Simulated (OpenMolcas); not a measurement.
Multiconfigurational calculation, with input and output: Kr⁴⁺

Kr⁴⁺. Computed at this level: state-averaged SS-RASPT2, IPEA shift 0.25, real shift 0.2 hartree, closed shells 3d correlated, active space 4 electrons in the shells 4s 4p 4d; RAS3 4d with at most 2 electrons, basis ANO-RCC, DKH2 scalar Hamiltonian, spin-orbit coupling by RASSI with atomic mean-field integrals (OpenMolcas).

Input:
```
&GATEWAY
Coord
1

Kr 0.0 0.0 0.0
Basis=ANO-RCC
Group=XYZ
NoMove
AngMom=0.0 0.0 0.0
AMFI
&SEWARD
&RASSCF
FileOrb=start.orb
Symmetry=1
Spin=3
nActEl=4 0 0
Inactive=8 6
Ras2=1 3
CIRoot=6 6 1
SDav=6
CIMx=300
Iter=120 100
PrWF=0.3
OrbListing=Nothing
MaxOrb=0
Atom
>>> COPY $Project.JobIph JOBPRE
&RASSCF
FileOrb=start.orb
Symmetry=1
Spin=3
nActEl=4 0 2
Inactive=8 6
Ras2=1 3
Ras3=5 0
CIRoot=6 6 1
SDav=211
CIMx=300
Iter=120 100
PrWF=0.3
OrbListing=Nothing
MaxOrb=0
Thrs=2.0e-7 1.0e-1 5.0e-4
Atom
>>> COPY $Project.JobIph JOB001
&RASSCF
FileOrb=start.orb
Symmetry=1
Spin=1
nActEl=4 0 2
Inactive=8 6
Ras2=1 3
Ras3=5 0
CIRoot=12 12 1
SDav=192
CIMx=300
Iter=120 100
PrWF=0.3
OrbListing=Nothing
MaxOrb=0
Thrs=2.0e-7 1.0e-1 5.0e-4
Atom
>>> COPY $Project.JobIph JOB002
&RASSCF
FileOrb=start.orb
Symmetry=2
Spin=5
nActEl=4 0 2
Inactive=8 6
Ras2=1 3
Ras3=5 0
CIRoot=1 1 1
SDav=36
CIMx=300
Iter=120 100
PrWF=0.3
OrbListing=Nothing
MaxOrb=0
Thrs=2.0e-7 1.0e-1 5.0e-4
Atom
>>> COPY $Project.JobIph JOB003
&RASSCF
FileOrb=start.orb
Symmetry=2
Spin=3
nActEl=4 0 2
Inactive=8 6
Ras2=1 3
Ras3=5 0
CIRoot=9 9 1
SDav=174
CIMx=300
Iter=120 100
PrWF=0.3
OrbListing=Nothing
MaxOrb=0
Thrs=2.0e-7 1.0e-1 5.0e-4
Atom
>>> COPY $Project.JobIph JOB004
&RASSCF
FileOrb=start.orb
Symmetry=2
Spin=1
nActEl=4 0 2
Inactive=8 6
Ras2=1 3
Ras3=5 0
CIRoot=8 8 1
SDav=138
CIMx=300
Iter=120 100
PrWF=0.3
OrbListing=Nothing
MaxOrb=0
Thrs=2.0e-7 1.0e-1 5.0e-4
Atom
>>> COPY $Project.JobIph JOB005
&RASSI
NrOfJobIphs=5 6 12 1 9 8
1 2 3 4 5 6
1 2 3 4 5 6 7 8 9 10 11 12
1
1 2 3 4 5 6 7 8 9
1 2 3 4 5 6 7 8
IphNames
JOB001
JOB002
JOB003
JOB004
JOB005
EJob
SpinOrbit
DIPRint=1.0
SOCoupling=1000.0
Subsets=2
MEES
Property=10
'ANGMOM' 1 'ANGMOM' 2 'ANGMOM' 3 'MLTPL  1' 1 'MLTPL  1' 2 'MLTPL  1' 3
'AMFI' 1 'AMFI' 2 'AMFI' 3 'MLTPL  2' 6
SOProperty=3
'ANGMOM' 1 'ANGMOM' 2 'ANGMOM' 3
>>> COPY JOB001 $Project.JobIph
&CASPT2
Multistate=6 1 2 3 4 5 6
Frozen=3 6
IPEA=0.25
Shift=0.2
MaxIter=60
WThr=0.0 0.3 0.05
PrWF=0.5
NoMix
>>> COPY JOB002 $Project.JobIph
&CASPT2
Multistate=12 1 2 3 4 5 6 7 8 9 10 11 12
Frozen=3 6
IPEA=0.25
Shift=0.2
MaxIter=60
WThr=0.0 0.3 0.05
PrWF=0.5
NoMix
>>> COPY JOB003 $Project.JobIph
&CASPT2
Multistate=1 1
Frozen=3 6
IPEA=0.25
Shift=0.2
MaxIter=60
WThr=0.0 0.3 0.05
PrWF=0.5
NoMix
>>> COPY JOB004 $Project.JobIph
&CASPT2
Multistate=9 1 2 3 4 5 6 7 8 9
Frozen=3 6
IPEA=0.25
Shift=0.2
MaxIter=60
WThr=0.0 0.3 0.05
PrWF=0.5
NoMix
>>> COPY JOB005 $Project.JobIph
&CASPT2
Multistate=8 1 2 3 4 5 6 7 8
Frozen=3 6
IPEA=0.25
Shift=0.2
MaxIter=60
WThr=0.0 0.3 0.05
PrWF=0.5
NoMix
```

The file start.orb holds starting orbitals from an earlier step. A driver script formed the levels outside the program, from RASSI's spin-orbit matrix and the CASPT2 energies (for multi-state variants, the effective Hamiltonian), averaged over the components of each term or state. The log and the time are those of the CASPT2 step.

Command:
```bash
OMP_NUM_THREADS=1 MOLCAS_MEM=2252 MOLCAS_PROJECT=a pymolcas a.inp > a.log  # once for each step of the input, in one work folder
```

The program's output (extracts):
```
--- CASPT2 ---
Orbital specifications:
      -----------------------

      Symmetry species                           1   2
                                                ag  au
      Frozen orbitals                            3   6
      Inactive orbitals                          5   0
      Active orbitals                            6   3
      Secondary orbitals                        43  43
      Deleted orbitals                           0   0
      Number of basis functions                 57  52
Type of calculation                        MS-CASPT2
      Fock operator                              state-specific
      IPEA shift                                 0.25
      Real shift                                 0.20
      Imaginary shift                            0.00
      The input orbitals will be transformed to quasi-canonical
Reference energy:       -2783.6473257899
      E2 (Non-variational):      -0.2190247063
      Shift correction:          -0.0033139225
      E2 (Variational):          -0.2223386289
      Total energy:           -2783.8696644187
      Residual norm:              0.0000001728
      Reference weight:           0.98370
      Contributions to the CASPT2 correlation energy
      Active & Virtual Only:         -0.0223242547
      One Inactive Excited:          -0.0569021289
      Two Inactive Excited:          -0.1397983227
Reference energy:       -2783.6473257899
      E2 (Non-variational):      -0.2190248651
      Shift correction:          -0.0033139238
      E2 (Variational):          -0.2223387889
      Total energy:           -2783.8696645788
      Residual norm:              0.0000001728
      Reference weight:           0.98370
      Contributions to the CASPT2 correlation energy
      Active & Virtual Only:         -0.0223244188
      One Inactive Excited:          -0.0569021236
      Two Inactive Excited:          -0.1397983227
::    CASPT2 Root  1     Total energy:  -2783.86966442
::    CASPT2 Root  2     Total energy:  -2783.86966458
::    CASPT2 Root  3     Total energy:  -2783.86966673
::    CASPT2 Root  4     Total energy:  -2782.63958973
::    CASPT2 Root  5     Total energy:  -2782.63957271
::    CASPT2 Root  6     Total energy:  -2782.63957243
::    MS-CASPT2 Root  1     Total energy:  -2783.86979016
::    MS-CASPT2 Root  2     Total energy:  -2783.86978795
::    MS-CASPT2 Root  3     Total energy:  -2783.86978779
::    MS-CASPT2 Root  4     Total energy:  -2782.63946631
::    MS-CASPT2 Root  5     Total energy:  -2782.63944934
::    MS-CASPT2 Root  6     Total energy:  -2782.63944906
--- CASPT2 ---
Orbital specifications:
      -----------------------

      Symmetry species                           1   2
                                                ag  au
      Frozen orbitals                            3   6
      Inactive orbitals                          5   0
      Active orbitals                            6   3
      Secondary orbitals                        43  43
      Deleted orbitals                           0   0
      Number of basis functions                 57  52
Type of calculation                        MS-CASPT2
      Fock operator                              state-specific
      IPEA shift                                 0.25
      Real shift                                 0.20
      Imaginary shift                            0.00
      The input orbitals will be transformed to quasi-canonical
Reference energy:       -2783.5789381275
      E2 (Non-variational):      -0.2284068602
      Shift correction:          -0.0040056689
      E2 (Variational):          -0.2324125292
      Total energy:           -2783.8113506566
      Residual norm:              0.0000003540
      Reference weight:           0.98036
      Contributions to the CASPT2 correlation energy
      Active & Virtual Only:         -0.0319143966
      One Inactive Excited:          -0.0567564276
      Two Inactive Excited:          -0.1397360360
Reference energy:       -2783.5789381275
      E2 (Non-variational):      -0.2283751623
      Shift correction:          -0.0039998966
      E2 (Variational):          -0.2323750589
      Total energy:           -2783.8113131864
      Residual norm:              0.0000003421
      Reference weight:           0.98039
      Contributions to the CASPT2 correlation energy
      Active & Virtual Only:         -0.0318822865
      One Inactive Excited:          -0.0567560653
      Two Inactive Excited:          -0.1397368105
::    CASPT2 Root  1     Total energy:  -2783.81135066
::    CASPT2 Root  2     Total energy:  -2783.81131319
::    CASPT2 Root  3     Total energy:  -2783.81131063
::    CASPT2 Root  4     Total energy:  -2783.81131309
::    CASPT2 Root  5     Total energy:  -2783.81131227
::    CASPT2 Root  6     Total energy:  -2783.72158712
::    CASPT2 Root  7     Total energy:  -2782.60558530
::    CASPT2 Root  8     Total energy:  -2782.60558529
::    CASPT2 Root  9     Total energy:  -2782.60558527
::    CASPT2 Root 10     Total energy:  -2782.60556139
::    CASPT2 Root 11     Total energy:  -2782.60546492
::    CASPT2 Root 12     Total energy:  -2782.46001934
::    MS-CASPT2 Root  1     Total energy:  -2783.81149645
::    MS-CASPT2 Root  2     Total energy:  -2783.81146304
::    MS-CASPT2 Root  3     Total energy:  -2783.81145595
::    MS-CASPT2 Root  4     Total energy:  -2783.81145436
::    MS-CASPT2 Root  5     Total energy:  -2783.81144913
::    MS-CASPT2 Root  6     Total energy:  -2783.72222004
::    MS-CASPT2 Root  7     Total energy:  -2782.60544457
::    MS-CASPT2 Root  8     Total energy:  -2782.60544172
::    MS-CASPT2 Root  9     Total energy:  -2782.60543959
::    MS-CASPT2 Root 10     Total energy:  -2782.60541767
::    MS-CASPT2 Root 11     Total energy:  -2782.60532492
::    MS-CASPT2 Root 12     Total energy:  -2782.45938101
--- CASPT2 ---
Orbital specifications:
      -----------------------

      Symmetry species                           1   2
                                                ag  au
      Frozen orbitals                            3   6
      Inactive orbitals                          5   0
      Active orbitals                            6   3
      Secondary orbitals                        43  43
      Deleted orbitals                           0   0
      Number of basis functions                 57  52
Type of calculation                        SS-CASPT2
      Fock operator                              state-specific
      IPEA shift                                 0.25
      Real shift                                 0.20
      Imaginary shift                            0.00
      The input orbitals will be transformed to quasi-canonical
Reference energy:       -2783.2608217690
      E2 (Non-variational):      -0.1983235082
      Shift correction:          -0.0026445629
      E2 (Variational):          -0.2009680710
      Total energy:           -2783.4617898400
      Residual norm:              0.0000002000
      Reference weight:           0.98695
      Contributions to the CASPT2 correlation energy
      Active & Virtual Only:         -0.0077741762
      One Inactive Excited:          -0.0506759014
      Two Inactive Excited:          -0.1398734306
::    CASPT2 Root  1     Total energy:  -2783.46178984
--- CASPT2 ---
Orbital specifications:
      -----------------------

      Symmetry species                           1   2
                                                ag  au
      Frozen orbitals                            3   6
      Inactive orbitals                          5   0
      Active orbitals                            6   3
      Secondary orbitals                        43  43
      Deleted orbitals                           0   0
      Number of basis functions                 57  52
Type of calculation                        MS-CASPT2
      Fock operator                              state-specific
      IPEA shift                                 0.25
      Real shift                                 0.20
      Imaginary shift                            0.00
      The input orbitals will be transformed to quasi-canonical
Reference energy:       -2783.0897715610
      E2 (Non-variational):      -0.2134947455
      Shift correction:          -0.0036210944
      E2 (Variational):          -0.2171158399
      Total energy:           -2783.3068874009
      Residual norm:              0.0000007878
      Reference weight:           0.98222
      Contributions to the CASPT2 correlation energy
      Active & Virtual Only:         -0.0218905205
      One Inactive Excited:          -0.0524543084
      Two Inactive Excited:          -0.1391499167
Reference energy:       -2783.0897715610
      E2 (Non-variational):      -0.2134942285
      Shift correction:          -0.0036211018
      E2 (Variational):          -0.2171153303
      Total energy:           -2783.3068868913
      Residual norm:              0.0000007878
      Reference weight:           0.98222
      Contributions to the CASPT2 correlation energy
      Active & Virtual Only:         -0.0218907193
      One Inactive Excited:          -0.0524535929
      Two Inactive Excited:          -0.1391499163
::    CASPT2 Root  1     Total energy:  -2783.30688740
::    CASPT2 Root  2     Total energy:  -2783.30688689
::    CASPT2 Root  3     Total energy:  -2783.30688741
::    CASPT2 Root  4     Total energy:  -2783.30688741
::    CASPT2 Root  5     Total energy:  -2783.30684294
::    CASPT2 Root  6     Total energy:  -2783.22647978
::    CASPT2 Root  7     Total energy:  -2783.22647892
::    CASPT2 Root  8     Total energy:  -2783.22648004
::    CASPT2 Root  9     Total energy:  -2783.03878814
::    MS-CASPT2 Root  1     Total energy:  -2783.30689774
::    MS-CASPT2 Root  2     Total energy:  -2783.30688777
::    MS-CASPT2 Root  3     Total energy:  -2783.30688742
::    MS-CASPT2 Root  4     Total energy:  -2783.30688710
::    MS-CASPT2 Root  5     Total energy:  -2783.30683210
::    MS-CASPT2 Root  6     Total energy:  -2783.22648004
::    MS-CASPT2 Root  7     Total energy:  -2783.22647978
::    MS-CASPT2 Root  8     Total energy:  -2783.22647892
::    MS-CASPT2 Root  9     Total energy:  -2783.03878807
--- CASPT2 ---
Orbital specifications:
      -----------------------

      Symmetry species                           1   2
                                                ag  au
      Frozen orbitals                            3   6
      Inactive orbitals                          5   0
      Active orbitals                            6   3
      Secondary orbitals                        43  43
      Deleted orbitals                           0   0
      Number of basis functions                 57  52
Type of calculation                        MS-CASPT2
      Fock operator                              state-specific
      IPEA shift                                 0.25
      Real shift                                 0.20
      Imaginary shift                            0.00
      The input orbitals will be transformed to quasi-canonical
Reference energy:       -2782.9287891913
      E2 (Non-variational):      -0.2232002382
      Shift correction:          -0.0042623507
      E2 (Variational):          -0.2274625889
      Total energy:           -2783.1562517802
      Residual norm:              0.0000002463
      Reference weight:           0.97913
      Contributions to the CASPT2 correlation energy
      Active & Virtual Only:         -0.0295424620
      One Inactive Excited:          -0.0560097605
      Two Inactive Excited:          -0.1376480156
Reference energy:       -2782.9287891913
      E2 (Non-variational):      -0.2231997081
      Shift correction:          -0.0042622525
      E2 (Variational):          -0.2274619606
      Total energy:           -2783.1562511519
      Residual norm:              0.0000002463
      Reference weight:           0.97913
      Contributions to the CASPT2 correlation energy
      Active & Virtual Only:         -0.0295418124
      One Inactive Excited:          -0.0560098801
      Two Inactive Excited:          -0.1376480156
::    CASPT2 Root  1     Total energy:  -2783.15625178
::    CASPT2 Root  2     Total energy:  -2783.15625115
::    CASPT2 Root  3     Total energy:  -2783.15625153
::    CASPT2 Root  4     Total energy:  -2783.15625701
::    CASPT2 Root  5     Total energy:  -2783.15625423
::    CASPT2 Root  6     Total energy:  -2783.01704907
::    CASPT2 Root  7     Total energy:  -2783.01704732
::    CASPT2 Root  8     Total energy:  -2783.01704930
::    MS-CASPT2 Root  1     Total energy:  -2783.15627690
::    MS-CASPT2 Root  2     Total energy:  -2783.15625757
::    MS-CASPT2 Root  3     Total energy:  -2783.15625152
::    MS-CASPT2 Root  4     Total energy:  -2783.15624848
::    MS-CASPT2 Root  5     Total energy:  -2783.15623121
::    MS-CASPT2 Root  6     Total energy:  -2783.01704930
::    MS-CASPT2 Root  7     Total energy:  -2783.01704907
::    MS-CASPT2 Root  8     Total energy:  -2783.01704732
```

Spin-orbit levels, grouped by J and assigned:

| Configuration | Level | E (cm⁻¹) | LS purity (%) | Landé g |
| --- | --- | --- | --- | --- |
| 4s² 4p² | ³P₀ | 0 | 97 | – |
| 4s² 4p² | ³P₁ | 3,255 | 100 | 1.501 |
| 4s² 4p² | ³P₂ | 6,823 | 93 | 1.466 |
| 4s² 4p² | ¹D₂ | 19,120 | 93 | 1.035 |
| 4s² 4p² | ¹S₀ | 39,010 | 97 | – |
| 4s 4p³ | ⁵S°₂ | 94,630 | 99 | 1.999 |
| 4s 4p³ | ³D°₁ | 128,100 | 97 | 0.523 |
| 4s 4p³ | ³D°₂ | 128,200 | 96 | 1.180 |
| 4s 4p³ | ³D°₃ | 129,100 | 100 | 1.334 |
| 4s 4p³ | ³P°₀ | 146,700 | 100 | – |
| 4s 4p³ | ³P°₁ | 147,000 | 97 | 1.480 |
| 4s 4p³ | ³P°₂ | 147,200 | 92 | 1.476 |
| 4s 4p³ | ¹D°₂ | 162,500 | 97 | 1.015 |

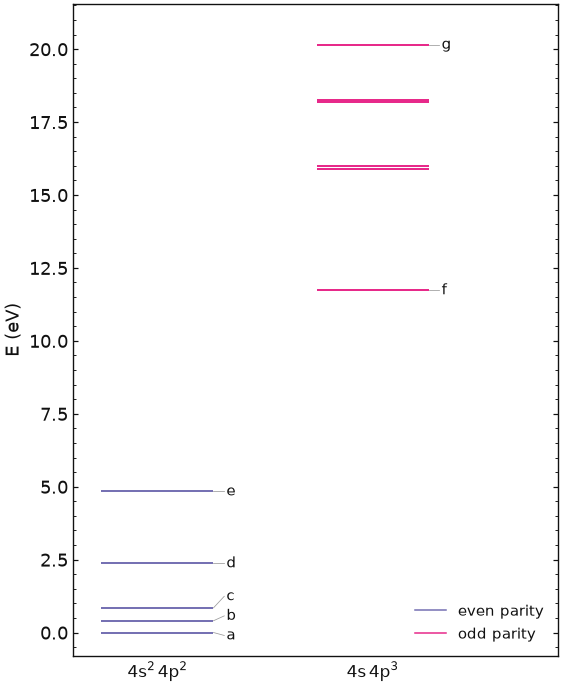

Figure 1. The lowest computed levels of Kr⁴⁺, 7 of them lettered. a: 4s² 4p² ³P₀ at 0; b: 4s² 4p² ³P₁ at 0.404 eV; c: 4s² 4p² ³P₂ at 0.846 eV; d: 4s² 4p² ¹D₂ at 2.37 eV; e: 4s² 4p² ¹S₀ at 4.84 eV; f: 4s 4p³ ⁵S°₂ at 11.7 eV; g: 4s 4p³ ¹D°₂ at 20.1 eV.

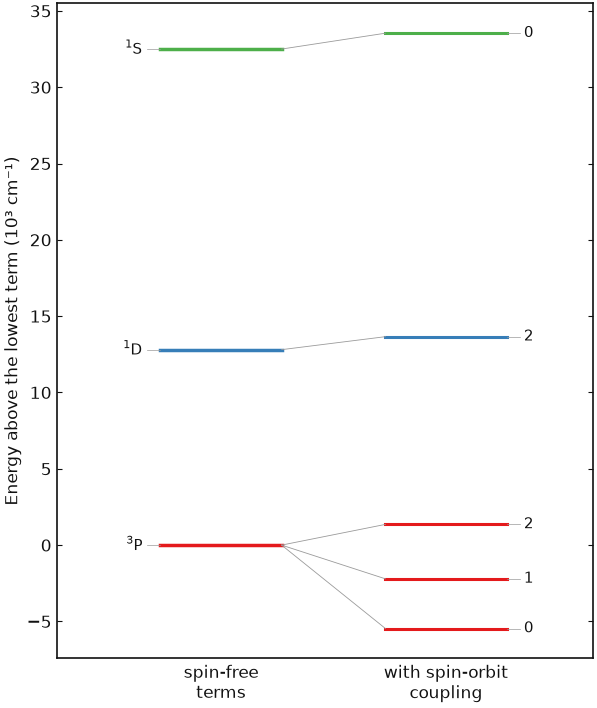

Figure 2. Terms of Kr⁴⁺ without and with spin-orbit coupling; numbers at the right are J. ³P (at 0) splits over 6,820 cm⁻¹ into J = 0, 1, 2 from the bottom up (normal); ¹D (at 12,800 cm⁻¹) gives the one level J = 2; ¹S (at 32,500 cm⁻¹) gives the one level J = 0. The ground level lies 5,470 cm⁻¹ below the lowest term.

Summary:

- outcome: converged
- lowest level: 4s² 4p² ³P₀
- first excited level: 4s² 4p² ³P₁, 3,255 cm⁻¹ (measured: 3,743)
- energy of the lowest spin-free term: −2783.86967 hartree
- energy of the lowest spin-orbit level: −2783.89457 hartree
- CASPT2 correlation energy: −0.2223 hartree
- largest spread among components of a term: 26.4 cm⁻¹
- lowest reference weight: 0.974
- hardware: 1 thread of Arm Neoverse V1, 24 GiB of memory available, shared host
- wall time: 53 s

Notes:

The run is of multi-state type; this report uses its single-state energies. To bear in mind: extra active shells serve correlation only, their own levels not computed; only configurations of the active space are included.
